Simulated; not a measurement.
# Br_C in SiC (P6_3mc), charge +1, part 2 of 2

One charge state (+1) of a substitutional impurity in SiC (P6_3mc), run in a cell of 108 host atoms with 1 C taken out and 1 Br put in.

Plane-wave PAW DFT, r2SCAN; relaxation and single points of a defect supercell at fixed charge in a uniform background.

So far: The starting structure; Relaxing the atoms, r2SCAN.

## 3. Levels and charges at this geometry

Level of this step: plane-wave PAW DFT, r2SCAN; single point of a charged defect supercell on the structure relaxed with r2SCAN; PAW set soft_1.

Defect states can disperse in a cell of this size, so the energy is taken again at a 2×2×2 shifted mesh, on the relaxed structure. This run also reports how far each state near the gap is spread.

The sampling is now a 2×2×2 shifted mesh.

qp1.point/input.yaml

```yaml
crystal:
  checkpoint: "../qp1.relax.run"
  host: checkpoint
total_charge: 1
basis:
  ecutwfc: 500
  xc_grid: 2
hamiltonian:
  xc: r2scan
  pseudopotentials: { kind: paw, paw: { folder: soft_1 } }
kpoints:
  mp_grid: { grid: [2, 2, 2], shift: [0.5, 0.5, 0.5] }
scf:
  occupations: { method: fermi_dirac, width: 0.01 }
  max_iter: 60
output:
  forces: true
  eigenvalues: true
  charged_corrections:
    epsilon: [7.09, 7.09, 7.35]
    static_epsilon: [10.43, 10.43, 10.95]
    defect_position: [0.555556, 0.444444, 0.541528]
  eigenstates: { localisation: true }
  populations: true
  band_densities: [{ bands: [v1, v1] }, { bands: [c1, c1] }]
  write_density: true
  write_potential: true
  volumetric_format: npy
  elf: true
checkpoint:
  read: "../qp1.relax.run"
  write: "../qp1.point.run"
  compress: false
  write_wavefunctions: false
  write_every: 100000
```

Launch:

```console
$ dft run input.yaml --threads 8 --pin off --max-ram 15073MiB --backend cpu --events-out ev --progress --plain --runs-dir out
```

Numbers of over 12 decimals in the logs are rounded to 6 here.

The log of the run:

```text
[...]
crystal.checkpoint: the structure is that of <dir>, a `relax` run, at its step 9: its result, under r2scan at a charge of 1 e; 108 atoms read, 0 with a starting moment; crystal.structure_sha256 for this input is
[...]
Crystal: 108 atoms, lattice volume = 1116.095 Å³
Basis set: ecut = 500 eV, 28399 PW (Γ), exchange–correlation on 144×144×240 points (8 copies of the dense FFT grid, shifted against one another)
Bands: 325, of which v1, the nominal top of the filled ones, is band 217 counted from 1 (216 counted from 0)
Symmetry: 1 space group operations
[...]
k-points: 4 of 8 (time reversal used)
[...]
SCF iter   7: F=-50676.682623 eV  HF=-50676.682623 eV  |F-HF|=9.56e-9  |Δ(HF+E_count)|=   1.63e-7  Δρ=2.06e-6  dr2=5.65e-8  dr2_τ=4.07e-9  ethr=2.30e-11  ⟨swp⟩=14.2  Hψ=10008  notcnv=0
SCF 1 converged in 7 iterations: F = -50676.682623 eV  dr2 = 5.65e-8
[...]
SCF converged after 7 iterations
Free energy (F): -50676.682623 eV
[...]
Internal energy: -50676.682623 eV  (E = F + TS)
E sigma→0 (E₀):  -50676.682623 eV
Fermi energy:    11.805445 eV
[...]
--- Forces (eV/Å), atoms counted from 1 ---
  atom   1  Si    -0.02233687     0.00257504     0.00538621
  atom   2  Si    -0.01873469     0.00220089     0.10583470
  [... 20 atoms left out ...]
  atom  23  C     -0.10978548     0.11429503    -0.08109850
  [... 23 atoms left out ...]
  atom  47  C      0.06592781     0.04081839     0.04943282
  [... 3 atoms left out ...]
  atom  51  Si    -0.04994493     0.04582855    -0.09000448
  [... 1 atom left out ...]
  atom  53  Si     0.19956154    -0.11379758     0.17135037
  [... 5 atoms left out ...]
  atom  59  Br     0.05517731    -0.04567365     0.08042000
  [... 11 atoms left out ...]
  atom  71  C     -0.15659529     0.03170637    -0.07209609
  [... 17 atoms left out ...]
  atom  89  Si     0.04518990    -0.02408691    -0.02390821
  [... 5 atoms left out ...]
  atom  95  C      0.00549093    -0.05253792     0.04929249
  [... 5 atoms left out ...]
  atom 101  Si     0.17183095    -0.08035739     0.16507493
  [... 5 atoms left out ...]
  atom 107  C     -0.30285616    -0.01100108    -0.23878380
  [... 1 atom left out ...]
  max |Σ_I F_I| component: 2.49e-2 eV/Å
[...]
F Makov-Payne    = n/a  (the rows are of the electrons' constant alone; dft place-levels tells what screens the charge)
[...]
--- Band table (eV) ---
[...]
[... further k-points left out ...]
--- Löwdin populations: 108 sites ---
  site symbol       q [e]
     0     Si      2.9269
     1     Si      2.9284
  [... 20 atoms left out ...]
    22      C      4.9710
  [... 23 atoms left out ...]
    46      C      4.9760
  [... 3 atoms left out ...]
    50     Si      3.0681
  [... 1 atom left out ...]
    52     Si      3.0641
  [... 5 atoms left out ...]
    58     Br      6.7061
  [... 11 atoms left out ...]
    70      C      4.9706
  [... 17 atoms left out ...]
    88     Si      3.0110
  [... 5 atoms left out ...]
    94      C      4.9751
  [... 5 atoms left out ...]
   100     Si      3.0785
  [... 5 atoms left out ...]
   106      C      4.9632
  [... 1 atom left out ...]
  spilling = 0.010675 (of n_electrons = 434.000000)
--- Band densities, each state counted as filled ---
  window                                       electrons  max residual (eV)  cut levels
  bands: [v1, v1]                               2.000000             1.7e-9           0
  bands: [c1, c1]                               2.000000             3.0e-4           0
```

Elapsed: 2 min, on 8 threads of Arm Neoverse V1, shared host; peak memory 8.2 GiB.

Reading the cycles: dr2 is the Hartree energy of the density residual (eV), the measure of convergence; HF is the Harris–Foulkes estimate of the energy, which meets the free energy F at convergence.

Under r2SCAN at a 2×2×2 shifted mesh the largest force component on this structure is 0.30 eV/Å, so it isn't at rest in these settings.

From eigenstates.tsv, first k-point; energies on the run's zero. The participation number counts the atoms that a state is spread over, of 108; bands count from 0.

```
spin  band  energy (eV)  occupation  participation  largest share on  share
both   211        8.885        2.00           68.1               C94   0.03
both   212        9.022        2.00           74.9              C103   0.03
both   213        9.065        2.00           71.5               C84   0.03
both   214        9.154        2.00           64.5               C43   0.03
both   215        9.280        2.00           71.2               C36   0.03
both   216       11.513        2.00           36.5              Si51   0.08
both   217       12.304        0.00           68.7              Si89   0.06
both   218       12.531        0.00           80.4              Si53   0.02
both   219       12.586        0.00           49.3             Si101   0.09
both   220       12.666        0.00           79.4              Si53   0.04
both   221       12.752        0.00           33.2              Si51   0.12
```

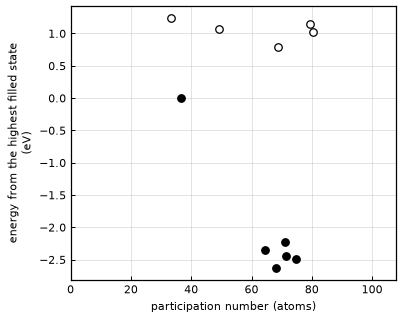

States next to the filling edge at the first k-point: energy against spread. Filled marks are occupied, open marks empty.

Under r2SCAN at the first k-point of a 2×2×2 shifted mesh, the highest filled state is spread over 36 of 108 atoms, and the lowest empty one, 0.79 eV above it, is spread over 69 of 108 atoms.

Löwdin populations of the atoms near the centre, and their excess over far atoms of the same element, which can also hold differences between inequivalent host sites (the log counts sites from 0):

```
 atom  distance from the centre (Å)  electrons  excess
 Br59                          0.05      6.706       -
 Si89                          2.28      3.011   0.077
 Si53                          2.38      3.064   0.131
Si101                          2.40      3.078   0.145
 Si51                          2.44      3.068   0.135
  C95                          3.10      4.975  -0.001
  C47                          3.10      4.976   0.000
  C23                          3.10      4.971  -0.005
```

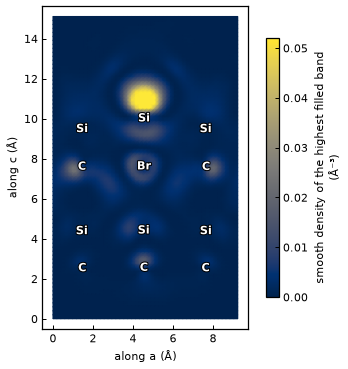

Smooth density of the highest filled band in the ac plane at fractional y = 0.444, through the centre, with atoms of Si and C and Br within 0.45 Å of it.

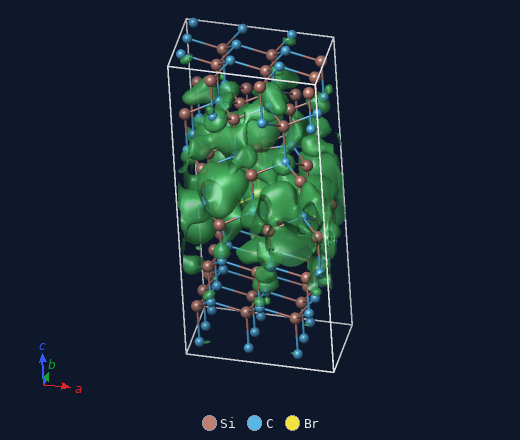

Surface of smooth density of the highest filled band = 0.0028 Å⁻³, which holds about 70 % of the integral of its size. Bonds to atoms that aren't drawn are left out.

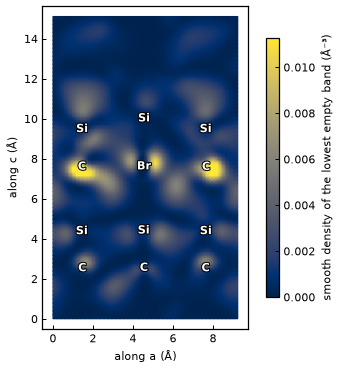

Smooth density of the lowest empty band in the ac plane at fractional y = 0.444, through the centre, with atoms of Si and C and Br within 0.45 Å of it.

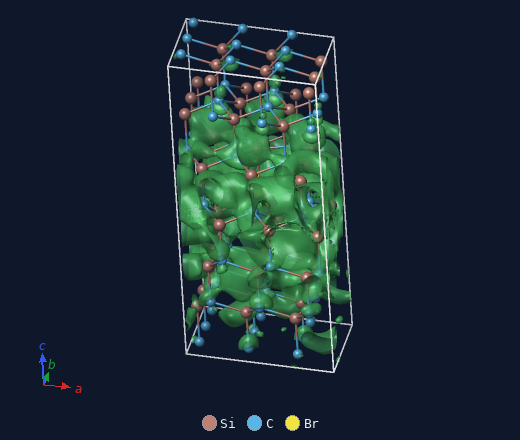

Surface of smooth density of the lowest empty band = 0.0021 Å⁻³, which holds about 70 % of the integral of its size. Bonds to atoms that aren't drawn are left out.

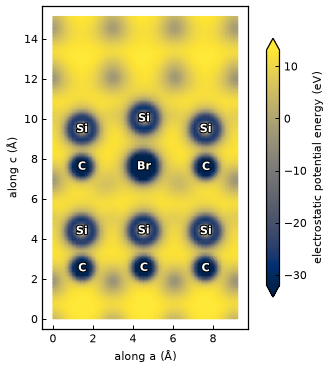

Electrostatic potential energy in the ac plane at fractional y = 0.444, through the centre, with atoms of Si and C and Br within 0.45 Å of it. With pseudopotentials it is smooth inside the atoms' cores, unlike the true potential.

From the caveats of place-levels on the r2SCAN run of this state at a 2×2×2 shifted mesh, each cut to its opening words:

- charge +1: it parts from the run at its places by a charge that spreads by about 2.7 Å along one vector (1.4 Å or more is wide), by its potential at epsilon [7.09, 7.09, [...]
- charge +1: the host's ions (past the first shell or, of a walk that freed a part, those that it held) aren't shown at rest: they stand up to 0.063 Å off their sites, 2.71 [...]
- charge +1: its sublattices stand up to 0.0416 Å off the host's, which by the two runs' forces adds about +0.02 eV to its energy against the host's, and moves the band [...]

## 4. What came out

```yaml
charge: +1
total_moment: none, the run has no spin polarisation
energy_gained_in_the_first_finished_relaxation_of_this_state_as_set_up: 15.36 eV, from the randomly displaced start
largest_displacement_from_the_ideal_sites: 0.55 Å
neighbours_of_br59: Si 2.32, Si 2.37, Si 2.39, Si 2.41, C 3.06, C 3.07, C 3.08, C 3.11, C 3.12 Å
move_of_br59_off_its_site: 0.05 Å
highest_filled_state_at_the_first_k_point: spread over 36 of 108 atoms
lowest_empty_state_at_the_first_k_point: 0.79 eV above it, spread over 69 of 108 atoms
```

**Reading.** At charge +1 the cell relaxes by 15.36 eV from its start (a figure that depends in part on that start) in its first finished relaxation; after the last one (r2SCAN) atoms stand up to 0.55 Å from the ideal sites; at the first k-point the highest filled state is spread over 36 of 108 atoms and the lowest empty one lies 0.79 eV above it. place-levels (r2SCAN) holds charge +1 at 0 μB (lowest) and 2 μB (0.16 eV over the lowest), and puts (+2/+1) at 1.63 eV and (+1/0) at 2.14 eV above the valence top, with a gap of 2.37 eV. The energy fell by 15.361 eV from the randomly displaced start; against the sites as typed, Si51 ends farthest off, by 0.55 Å, once the mean shift is taken out. Against a neutral run at the same places, place-levels reads the difference in charge as wide (2.71 Å where it is widest against the cell, wide from 1.39 Å); the carrier so read can be that of either run. What this leaves open: r2SCAN makes the gap too small and tends to spread out bound carriers; force components of up to 0.30 eV/Å remain in a run at the final settings.

[Logs are printed without paths, hosts, clocks, repeated set-up lines and the standing remarks that a program may print on its own settings, such as how far it seeks lower states.]

[Hosts, paths, dates, database ids (printed as entryN), source tags and the programs' standing remarks are cut or masked in the printed files.]

[A defect's name tells the site on which it was built; relaxed atoms can leave that site.]

[For some hosts the program warned that the k-mesh of the response run may be too coarse for force constants and the static dielectric constant; such warnings are not shown here.]
